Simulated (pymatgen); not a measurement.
# Ni₄N: X-ray and neutron lines compared

Ni₄N in the cubic space group Pm3̄m, with a = 3.715 Å (computed by DFT). Both patterns were computed from this one structure by kinematic theory, for Cu Kα radiation (1.5418 Å) and neutrons of 1 Å (nuclear scattering alone). The axis Q = 4π sin θ/λ doesn’t depend on the wavelength, so lines of the same planes stand at the same place.

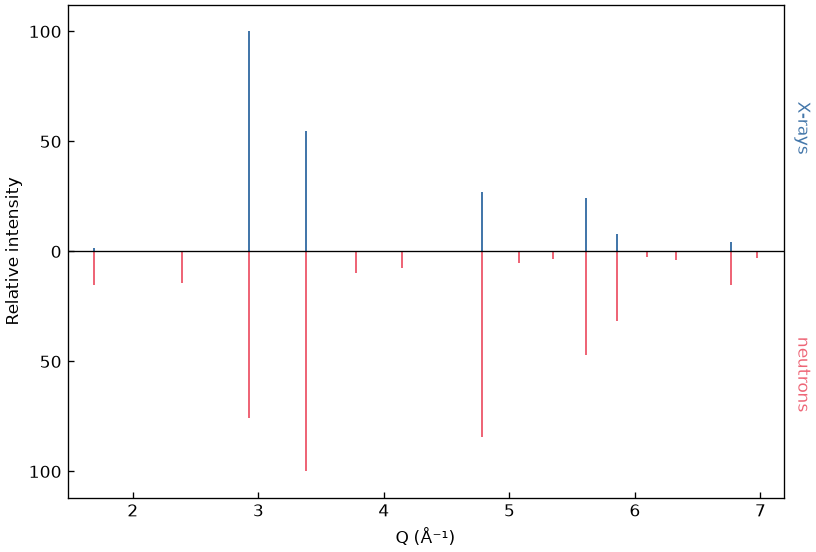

In the range that both cover, (111) (d = 2.145 Å) is the strongest line with X-rays and (200) (d = 1.858 Å) with neutrons. (220) goes from 27 % with X-rays to 84 % with neutrons. X-rays scatter from electrons, so Ni with 28 of them outweighs N with 7, and the atoms' scattering falls off towards high Q. Neutrons scatter from nuclei, without such a fall-off, and with scattering lengths that have nothing to do with the number of electrons: 10.3 fm for Ni and 9.4 fm for N. The X-ray pattern was computed with B factors of 1.0 to 1.1 Å², the neutron pattern with B factors of 1.4 to 1.9 Å². Both patterns are scaled to their strongest line in the range shown; lines under about 2 % are missing. Whether Ni₄N takes this structure at room conditions isn't tested here.

Run times and hardware (pymatgen, Ni4N), all on 1 thread of Arm Neoverse V2, shared host:

| run | wall time |
| --- | --- |
| X-ray powder pattern | 1.9 s |
| neutron powder pattern | 1.9 s |
